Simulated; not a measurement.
# Run report: C2H9ClGaP, geometry relaxation

C2H9ClGaP, SMILES [CH3][Ga-]([CH3])([PH3+])[Cl], computed with RKS PBE-D4/def2-SVP.

The geometry: force-field start. Figures and captions count atoms from 1; the log counts them from 0 in places.

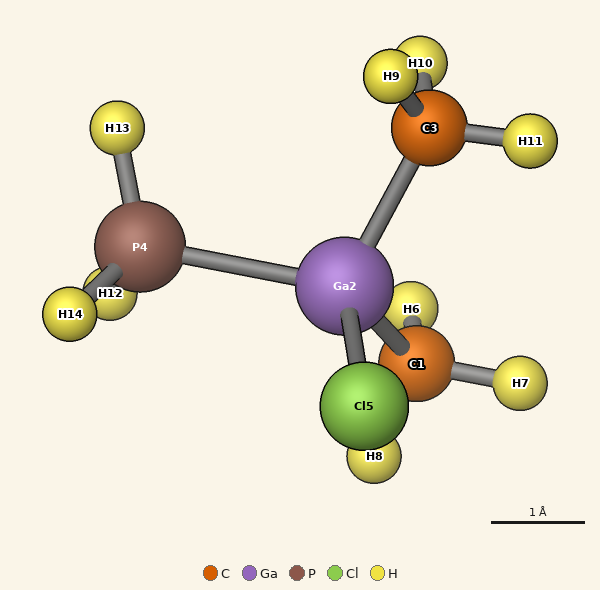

Figure 1. The structure as given in the input (ball-and-stick view, seen at a tilt; atoms are numbered from 1 in the order of the input). Sticks mark near contacts.

Input:
```yaml
crystal:
  periodic: [false, false, false]
  atoms:
    - {symbol: C, position_ang: [-1.629400, 0.873100, 0.339800]}
    - {symbol: Ga, position_ang: [0.065700, 0.314400, -0.429100]}
    - {symbol: C, position_ang: [1.507700, 0.810600, 0.814900]}
    - {symbol: P, position_ang: [0.109700, -1.944500, -0.709000]}
    - {symbol: Cl, position_ang: [0.407100, 1.285300, -2.391200]}
    - {symbol: H, position_ang: [-1.843800, 0.440300, 1.306200]}
    - {symbol: H, position_ang: [-1.634700, 2.020900, 0.468800]}
    - {symbol: H, position_ang: [-2.456700, 0.659500, -0.376000]}
    - {symbol: H, position_ang: [2.514800, 0.489800, 0.451700]}
    - {symbol: H, position_ang: [1.370400, 0.317000, 1.830700]}
    - {symbol: H, position_ang: [1.545900, 1.910100, 0.986600]}
    - {symbol: H, position_ang: [-1.192200, -2.448000, -0.269300]}
    - {symbol: H, position_ang: [1.011900, -2.506300, 0.051200]}
    - {symbol: H, position_ang: [0.210500, -2.251400, -2.046700]}
basis:
  gaussian: {orbitals: def2-SVP}
hamiltonian: {xc: pbe, dispersion: d4}
relax: {f_tol: 0.03, max_steps: 200}
```

Launch command:
```bash
dft run in.yaml --threads 4 --pin off --events-out ev --progress --plain --max-ram 11315MiB
```

What the program printed:
```
Functional definition: PBE
  name "PBE"
  cite "Perdew, Burke & Ernzerhof, Phys. Rev. Lett. 77, 3865 (1996) doi:10.1103/PhysRevLett.77.3865"
  parent pbe
  parameter kappa = 0.804
  parameter beta = 0.06672455060314922
  exchange = pbe_x(kappa = kappa, mu = beta*pi^2/3)
  correlation = pbe_c(beta = beta)
1595 factors; their error is unknown
mean field evaluation 1: about -76358.9183 eV, gradient 8.3e1 eV
mean field evaluation 2: about -76299.4738 eV, gradient 1.4e2 eV
mean field evaluation 4: about -76374.7335 eV, gradient 1.5e1 eV
mean field evaluation 8: about -76375.0348 eV, gradient 3.2e-1 eV
mean field evaluation 16: about -76374.9761 eV, gradient 5.2e-4 eV
mean field -76374.97610657 eV, -2806.7286030983 hartree, gradient 1.5e-5 eV, S^2 0.000000; 0 other end points of the search recorded, 0 dependent functions left out
the calculation of the forces begins
reference -76374.97614784 eV, -2806.7286046150 hartree; 42, 42 occupied and 99, 99 virtual orbitals, 1595 factors
relax step   1: F+E_penalty+E_count = -76375.35710145 eV  Δ(F+E_penalty+E_count) = +0.000e0 eV  max|allowed force component| = 3.413e0 eV/Å  Δτ_max = 0.0000 Å  (29 SCF iters, accepted)
these checks for a lower state are left out or cut short: starts, cluster_reference, orbital_swaps, neighbouring_geometries, increment
1595 factors; their error is unknown
mean field -76375.82641868 eV, -2806.7598514919 hartree, gradient 1.7e-5 eV, S^2 0.000000; 0 other end points of the search recorded, 0 dependent functions left out
the calculation of the forces begins
reference -76375.82646125 eV, -2806.7598530564 hartree; 42, 42 occupied and 99, 99 virtual orbitals, 1595 factors
relax step   2: F+E_penalty+E_count = -76376.19612416 eV  Δ(F+E_penalty+E_count) = -8.390e-1 eV  max|allowed force component| = 1.118e0 eV/Å  Δτ_max = 0.1982 Å  (33 SCF iters, accepted)
these checks for a lower state are left out or cut short: starts, cluster_reference, orbital_swaps, neighbouring_geometries, increment
1595 factors; their error is unknown
mean field evaluation 32: about -76376.0085 eV, gradient 1.2e-3 eV
mean field -76376.00847110 eV, -2806.7665417951 hartree, gradient 6.1e-6 eV, S^2 0.000000; 0 other end points of the search recorded, 0 dependent functions left out
the calculation of the forces begins
reference -76376.00851376 eV, -2806.7665433626 hartree; 42, 42 occupied and 99, 99 virtual orbitals, 1595 factors
relax step   3: F+E_penalty+E_count = -76376.36850141 eV  Δ(F+E_penalty+E_count) = -1.724e-1 eV  max|allowed force component| = 5.104e-1 eV/Å  Δτ_max = 0.1768 Å  (28 SCF iters, accepted)
these checks for a lower state are left out or cut short: starts, cluster_reference, orbital_swaps, neighbouring_geometries, increment
1595 factors; their error is unknown
mean field -76376.04545311 eV, -2806.7679008589 hartree, gradient 2.5e-5 eV, S^2 0.000000; 0 other end points of the search recorded, 0 dependent functions left out
the calculation of the forces begins
reference -76376.04549557 eV, -2806.7679024191 hartree; 42, 42 occupied and 99, 99 virtual orbitals, 1595 factors
relax step   4: F+E_penalty+E_count = -76376.40442343 eV  Δ(F+E_penalty+E_count) = -3.592e-2 eV  max|allowed force component| = 1.341e-1 eV/Å  Δτ_max = 0.1056 Å  (27 SCF iters, accepted)
these checks for a lower state are left out or cut short: starts, cluster_reference, orbital_swaps, neighbouring_geometries, increment
1595 factors; their error is unknown
mean field -76376.05295704 eV, -2806.7681766231 hartree, gradient 1.9e-5 eV, S^2 0.000000; 0 other end points of the search recorded, 0 dependent functions left out
the calculation of the forces begins
reference -76376.05299949 eV, -2806.7681781833 hartree; 42, 42 occupied and 99, 99 virtual orbitals, 1595 factors
relax step   5: F+E_penalty+E_count = -76376.41186998 eV  Δ(F+E_penalty+E_count) = -7.447e-3 eV  max|allowed force component| = 6.330e-2 eV/Å  Δτ_max = 0.0399 Å  (28 SCF iters, accepted)
these checks for a lower state are left out or cut short: starts, cluster_reference, orbital_swaps, neighbouring_geometries, increment
1595 factors; their error is unknown
mean field -76376.05433112 eV, -2806.7682271195 hartree, gradient 1.9e-5 eV, S^2 0.000000; 0 other end points of the search recorded, 0 dependent functions left out
the calculation of the forces begins
reference -76376.05437357 eV, -2806.7682286796 hartree; 42, 42 occupied and 99, 99 virtual orbitals, 1595 factors
relax step   6: F+E_penalty+E_count = -76376.41407316 eV  Δ(F+E_penalty+E_count) = -2.203e-3 eV  max|allowed force component| = 4.873e-2 eV/Å  Δτ_max = 0.0417 Å  (27 SCF iters, accepted)
these checks for a lower state are left out or cut short: starts, cluster_reference, orbital_swaps, neighbouring_geometries, increment
1595 factors; their error is unknown
mean field -76376.05475402 eV, -2806.7682426611 hartree, gradient 1.8e-5 eV, S^2 0.000000; 0 other end points of the search recorded, 0 dependent functions left out
the calculation of the forces begins
reference -76376.05479646 eV, -2806.7682442205 hartree; 42, 42 occupied and 99, 99 virtual orbitals, 1595 factors
relax step   7: F+E_penalty+E_count = -76376.41485140 eV  Δ(F+E_penalty+E_count) = -7.782e-4 eV  max|allowed force component| = 3.177e-2 eV/Å  Δτ_max = 0.0239 Å  (28 SCF iters, accepted)
these checks for a lower state are left out or cut short: starts, cluster_reference, orbital_swaps, neighbouring_geometries, increment
1595 factors; their error is unknown
mean field evaluation 64: about -76376.1112 eV, gradient 6.0e-3 eV
mean field -76376.05534503 eV, -2806.7682643801 hartree, gradient 1.9e-5 eV, S^2 0.000000; 0 other end points of the search recorded, 0 dependent functions left out
the calculation of the forces begins
reference -76376.05538746 eV, -2806.7682659395 hartree; 42, 42 occupied and 99, 99 virtual orbitals, 1595 factors
relax step   8: F+E_penalty+E_count = -76376.41533718 eV  Δ(F+E_penalty+E_count) = -4.858e-4 eV  max|allowed force component| = 1.654e-2 eV/Å  Δτ_max = 0.0375 Å  (28 SCF iters, accepted)
```

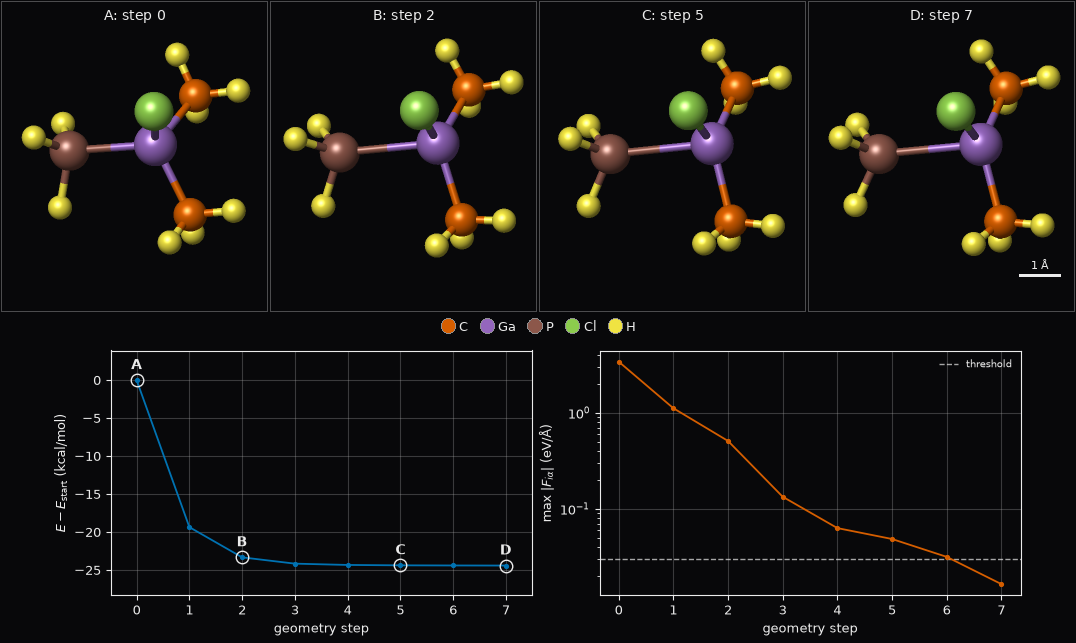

Figure 2. Frames of the relaxation (ball-and-stick view, seen at a tilt) above the curves, on which the letters mark them (the first geometry is step 0 here and step 1 in the log).

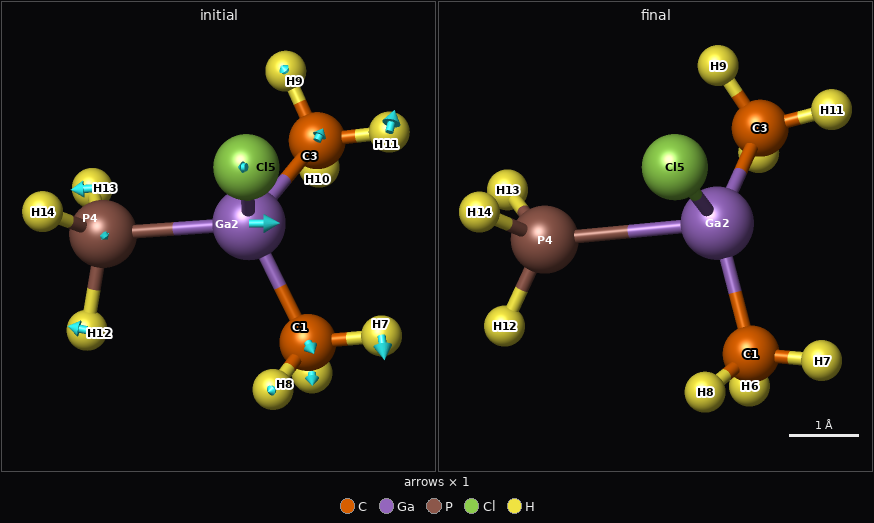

Figure 3. Before (left) and after (right) the relaxation, at one scale (ball-and-stick view, seen at a tilt). The teal arrows give the displacements, at true length. After 7 geometry steps the energy has fallen by 24.4 kcal/mol. Largest force component: 3.4 eV/Å at the start, 0.017 eV/Å at the end. Ga2 moves most after the best rigid fit: 0.46 Å. By element the largest moves are Ga 0.46 Å, H 0.38 Å, C 0.23 Å, Cl 0.14 Å, P 0.11 Å. Distances before and after: Ga2–P4 2.277 → 2.664 Å, P4–H13 1.307 → 1.433 Å, P4–H14 1.376 → 1.429 Å, C1–H7 1.155 → 1.110 Å. Among the angles that change: C1–Ga2–C3 108.5° → 128.6°, H13–P4–H14 114.8° → 97.6°, P4–Ga2–Cl5 108.8° → 92.1°. (Atoms are counted from 1 in the order of the input.)

```
1595 factors; their error is unknown
mean field -76376.05534503 eV, -2806.7682643801 hartree, gradient 1.9e-5 eV, S^2 0.000000; 1 other end points of the search recorded, 0 dependent functions left out
the calculation of the forces begins
reference -76376.05538746 eV, -2806.7682659395 hartree; 42, 42 occupied and 99, 99 virtual orbitals, 1595 factors
Total energy: -76376.41537961 eV, -2806.7814954069 hartree
Atom 0 at    -1.822284     0.987425     0.313029 Å, force    -0.016545     0.007204     0.002240 eV/Å
Atom 1 at     0.065478     0.725689    -0.226961 Å, force    -0.001077     0.007155    -0.004492 eV/Å
Atom 2 at     1.700136     0.877583     0.880746 Å, force     0.014251    -0.005126     0.005873 eV/Å
Atom 3 at     0.034814    -1.906143    -0.638293 Å, force    -0.012900    -0.006190    -0.009199 eV/Å
Atom 4 at     0.425613     1.142858    -2.385607 Å, force     0.001278    -0.000272    -0.004848 eV/Å
Atom 5 at    -2.053020     0.466421     1.264572 Å, force     0.000703     0.004329    -0.004444 eV/Å
Atom 6 at    -2.013262     2.070718     0.460999 Å, force     0.004529    -0.013141    -0.000540 eV/Å
Atom 7 at    -2.513558     0.627815    -0.474481 Å, force     0.003871     0.001710     0.007268 eV/Å
Atom 8 at     2.580171     0.468830     0.346334 Å, force    -0.003935     0.001821     0.003974 eV/Å
Atom 9 at     1.588931     0.352710     1.851329 Å, force    -0.000611     0.002557    -0.001977 eV/Å
Atom 10 at     1.900369     1.948316     1.092066 Å, force    -0.003858    -0.003786    -0.001855 eV/Å
Atom 11 at    -1.120705    -2.713788    -0.377267 Å, force     0.007393     0.004892     0.000290 eV/Å
Atom 12 at     0.998796    -2.802072    -0.070850 Å, force     0.004294    -0.001825    -0.001510 eV/Å
Atom 13 at     0.215421    -2.275562    -2.007014 Å, force     0.002607     0.000672     0.009220 eV/Å
Dipole moment:    -0.098530    -0.822630     0.427545 e Å
```

Trajectory as extended XYZ (Å, eV, eV/Å), 8 frames, from step=1 to step=8:
```
14
Properties=species:S:1:pos:R:3:forces:R:3 step=1 energy=-76375.35710
C    -1.6294    0.8731    0.3398   -0.9193   1.5604  -1.0041
Ga    0.0657    0.3144   -0.4291    0.4024   2.4062   0.5894
C     1.5077    0.8106    0.8149    0.9004  -0.6914   0.8307
P     0.1097   -1.9445   -0.7090   -3.4132   1.3565  -0.7034
Cl    0.4071    1.2853   -2.3912    0.0144  -0.2411  -0.3844
H    -1.8438    0.4403    1.3062   -0.2504  -0.4618   0.8472
H    -1.6347    2.0209    0.4688    0.2035  -1.2672  -0.1506
H    -2.4567    0.6595   -0.3760   -0.1085  -0.0128   0.2947
H     2.5148    0.4898    0.4517   -0.1119   0.1772   0.1092
H     1.3704    0.3170    1.8307    0.0288   0.3544  -0.6221
H     1.5459    1.9101    0.9866   -0.1262  -0.1611  -0.1331
H    -1.1922   -2.4480   -0.2693    0.8445  -0.1822  -0.3132
H     1.0119   -2.5063    0.0512    2.2392  -1.9660   1.5268
H     0.2105   -2.2514   -2.0467    0.2965  -0.8712  -0.8871
14
Properties=species:S:1:pos:R:3:forces:R:3 step=2 energy=-76376.19612
C    -1.7308    0.8972    0.3209   -0.1351   0.5383  -0.3105
Ga    0.0837    0.5030   -0.3709    0.1610   1.1183   0.1568
C     1.6167    0.8264    0.8570    0.1112  -0.2030   0.2349
P     0.0913   -1.8576   -0.7181   -1.0821  -0.3335  -0.3331
Cl    0.4131    1.2554   -2.4572   -0.0198  -0.1936   0.1196
H    -1.9263    0.4381    1.3025   -0.0353  -0.1356   0.2163
H    -1.7259    2.0100    0.4631   -0.0863  -0.3302   0.0153
H    -2.5680    0.6654   -0.3725    0.1341  -0.0403   0.0567
H     2.6187    0.5184    0.4851   -0.1694   0.0424  -0.0536
H     1.4538    0.3396    1.8526    0.0062   0.1376  -0.2654
H     1.6383    1.9226    1.0248    0.0690   0.0202   0.0456
H    -1.1367   -2.5117   -0.3256    0.2707   0.1048  -0.0701
H     0.9779   -2.6533    0.0022    0.6002  -0.5746   0.2700
H     0.1810   -2.3825   -2.0353    0.1755  -0.1510  -0.0826
14
Properties=species:S:1:pos:R:3:forces:R:3 step=3 energy=-76376.36850
C    -1.7702    0.9527    0.3245   -0.0876  -0.0418  -0.0984
Ga    0.0934    0.6249   -0.3019    0.0142   0.5104   0.0239
C     1.6651    0.8903    0.8915    0.0825  -0.0282  -0.1161
P     0.0523   -1.8974   -0.7322    0.1317  -0.4367  -0.0088
Cl    0.4303    1.2089   -2.4378   -0.0113  -0.1001   0.1366
H    -1.9661    0.4501    1.2958    0.0046   0.0185  -0.0427
H    -1.8868    2.0503    0.4829    0.0110  -0.1702  -0.0474
H    -2.5389    0.6262   -0.4120    0.1329   0.0762   0.1130
H     2.6141    0.5244    0.4425   -0.1166   0.0617   0.0519
H     1.5114    0.3899    1.8689    0.0097  -0.0255   0.0153
H     1.7724    1.9814    1.0879   -0.0092  -0.1292  -0.0595
H    -1.1541   -2.5679   -0.3467    0.0207  -0.0327  -0.0542
H     0.9678   -2.8039   -0.0898   -0.0856   0.1339   0.0300
H     0.1962   -2.4591   -2.0449   -0.0970   0.1637   0.0565
14
Properties=species:S:1:pos:R:3:forces:R:3 step=4 energy=-76376.40442
C    -1.7933    0.9410    0.3021    0.0153   0.0649  -0.0040
Ga    0.1000    0.7284   -0.2822   -0.0741  -0.0311   0.0515
C     1.7031    0.8893    0.8823   -0.0073   0.0769  -0.0670
P     0.0275   -1.8914   -0.6723    0.1341  -0.0606   0.0101
Cl    0.4502    1.2176   -2.4302   -0.0094  -0.0323   0.0962
H    -1.9962    0.3942    1.2487    0.0484   0.0371  -0.0661
H    -1.9784    2.0222    0.4904   -0.0356  -0.1008  -0.0289
H    -2.5128    0.5968   -0.4709    0.0859   0.0566   0.0428
H     2.6224    0.5194    0.3833   -0.0683   0.0351   0.0154
H     1.5665    0.3479    1.8407   -0.0123  -0.0054  -0.0160
H     1.8485    1.9662    1.1199    0.0317  -0.0842  -0.0149
H    -1.1685   -2.5999   -0.3313   -0.0110  -0.0344  -0.0141
H     0.9542   -2.7915   -0.0343   -0.1028   0.0674  -0.1132
H     0.1637   -2.3694   -2.0176    0.0054   0.0108   0.1083
14
Properties=species:S:1:pos:R:3:forces:R:3 step=5 energy=-76376.41187
C    -1.8114    0.9655    0.3032    0.0633  -0.0236   0.0204
Ga    0.0831    0.7402   -0.2562   -0.0206  -0.0110   0.0396
C     1.7055    0.8861    0.8775   -0.0504   0.0162  -0.0016
P     0.0435   -1.8981   -0.6592    0.0006  -0.0049   0.0186
Cl    0.4414    1.2005   -2.4025   -0.0011  -0.0027  -0.0118
H    -2.0215    0.4129    1.2424    0.0010   0.0098  -0.0135
H    -2.0140    2.0402    0.4899    0.0051   0.0034  -0.0103
H    -2.5105    0.6195   -0.4829    0.0091   0.0021  -0.0146
H     2.6047    0.5044    0.3556   -0.0144  -0.0014  -0.0130
H     1.5796    0.3384    1.8338    0.0081   0.0026  -0.0037
H     1.8796    1.9553    1.1186    0.0099  -0.0101  -0.0014
H    -1.1464   -2.6290   -0.3402   -0.0041  -0.0222  -0.0010
H     0.9694   -2.8067   -0.0446   -0.0237   0.0213  -0.0380
H     0.1838   -2.3584   -2.0066    0.0171   0.0207   0.0301
14
Properties=species:S:1:pos:R:3:forces:R:3 step=6 energy=-76376.41407
C    -1.8127    0.9706    0.3039    0.0173  -0.0061   0.0004
Ga    0.0787    0.7403   -0.2447   -0.0213   0.0104   0.0487
C     1.7048    0.8863    0.8778   -0.0027  -0.0114   0.0005
P     0.0306   -1.8971   -0.6414   -0.0114  -0.0236  -0.0078
Cl    0.4357    1.1859   -2.3931    0.0072  -0.0043  -0.0332
H    -2.0313    0.4223    1.2426   -0.0087  -0.0026   0.0042
H    -2.0198    2.0456    0.4812    0.0059   0.0152  -0.0026
H    -2.5003    0.6203   -0.4901   -0.0124  -0.0041  -0.0043
H     2.5916    0.4955    0.3417    0.0072  -0.0018   0.0038
H     1.5883    0.3392    1.8354    0.0049  -0.0003  -0.0022
H     1.8951    1.9530    1.1159   -0.0066   0.0020  -0.0090
H    -1.1428   -2.6679   -0.3494    0.0111   0.0114  -0.0082
H     0.9726   -2.8031   -0.0546    0.0163  -0.0015   0.0155
H     0.1963   -2.3200   -1.9965   -0.0068   0.0165  -0.0058
14
Properties=species:S:1:pos:R:3:forces:R:3 step=7 energy=-76376.41485
C    -1.8175    0.9780    0.3081   -0.0105   0.0038  -0.0067
Ga    0.0718    0.7352   -0.2357   -0.0027  -0.0005   0.0277
C     1.7022    0.8817    0.8785    0.0148  -0.0069   0.0046
P     0.0347   -1.9000   -0.6389   -0.0295  -0.0010  -0.0087
Cl    0.4314    1.1645   -2.3884    0.0046   0.0030  -0.0318
H    -2.0424    0.4403    1.2514   -0.0061  -0.0008   0.0029
H    -2.0192    2.0565    0.4730    0.0067  -0.0009  -0.0017
H    -2.5044    0.6236   -0.4853   -0.0069  -0.0002   0.0068
H     2.5844    0.4829    0.3402    0.0021   0.0011   0.0067
H     1.5898    0.3428    1.8412    0.0016   0.0012  -0.0014
H     1.8986    1.9496    1.1060   -0.0045   0.0010  -0.0045
H    -1.1339   -2.6832   -0.3599    0.0194   0.0052  -0.0078
H     0.9850   -2.8024   -0.0611    0.0155  -0.0121   0.0138
H     0.2064   -2.2987   -2.0005   -0.0045   0.0070   0.0000
14
Properties=species:S:1:pos:R:3:forces:R:3 step=8 energy=-76376.41534
C    -1.8223    0.9874    0.3130   -0.0165   0.0072   0.0022
Ga    0.0655    0.7257   -0.2270   -0.0011   0.0072  -0.0045
C     1.7001    0.8776    0.8807    0.0143  -0.0051   0.0059
P     0.0348   -1.9061   -0.6383   -0.0129  -0.0062  -0.0092
Cl    0.4256    1.1429   -2.3856    0.0013  -0.0003  -0.0048
H    -2.0530    0.4664    1.2646    0.0007   0.0043  -0.0044
H    -2.0133    2.0707    0.4610    0.0045  -0.0131  -0.0005
H    -2.5136    0.6278   -0.4745    0.0039   0.0017   0.0073
H     2.5802    0.4688    0.3463   -0.0039   0.0018   0.0040
H     1.5889    0.3527    1.8513   -0.0006   0.0026  -0.0020
H     1.9004    1.9483    1.0921   -0.0039  -0.0038  -0.0019
H    -1.1207   -2.7138   -0.3773    0.0074   0.0049   0.0003
H     0.9988   -2.8021   -0.0708    0.0043  -0.0018  -0.0015
H     0.2154   -2.2756   -2.0070    0.0026   0.0007   0.0092
```

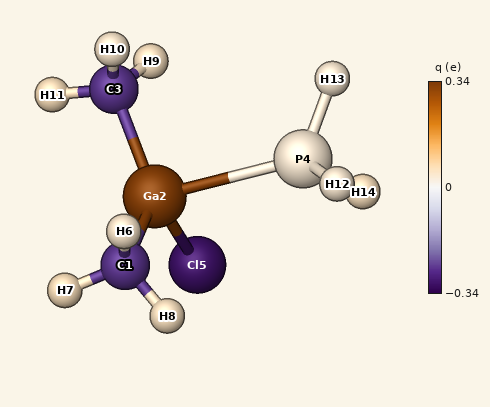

Figure 4. Mulliken charges, as the colour of each atom (ball-and-stick view, seen at a tilt; atoms are numbered from 1 in the order of the input; Mulliken charges depend strongly on the basis). By element: C −0.26, Ga +0.33, P +0.04, Cl −0.30 and H +0.04 to +0.06 e.

Results in brief:

- outcome: converged
- total energy: −76376.4154 eV
- mean-field energy: −76376.0554 eV
- dispersion energy: −0.3600 eV
- SCF solution under orbital rotations: stable
- largest force (length of the vector) at the end: 0.018 eV/Å
- dipole moment: 4.48 D
- hardware: 4 threads of Arm Neoverse V2, 23 GiB of memory available, shared host
- wall time: 19 s (CPU time 67 s)
- peak memory: 0.22 GiB
